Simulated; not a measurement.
# How the atoms of GaSe vibrate

GaSe (space group R3m, No. 160). Drawn is one of the zone-centre modes. The arrows give direction and relative size of each atom's displacement. Modes computed with PBEsol by linear response (a plane-wave cutoff of 420 eV and 9 × 9 × 9 k-points), at the computed lattice constants.

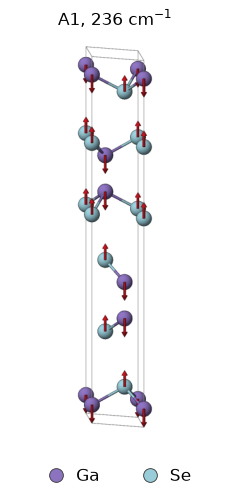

The A1 mode at 236 cm⁻¹: Ga has 53 % of the kinetic energy.

Cost of the run (DFPT phonons, PBEsol, GaSe, 4 atoms, k-mesh 9×9×9, cutoff 420 eV): 2.5 min of wall time on 8 threads of Intel Xeon Platinum 8488C (Sapphire Rapids), shared host.
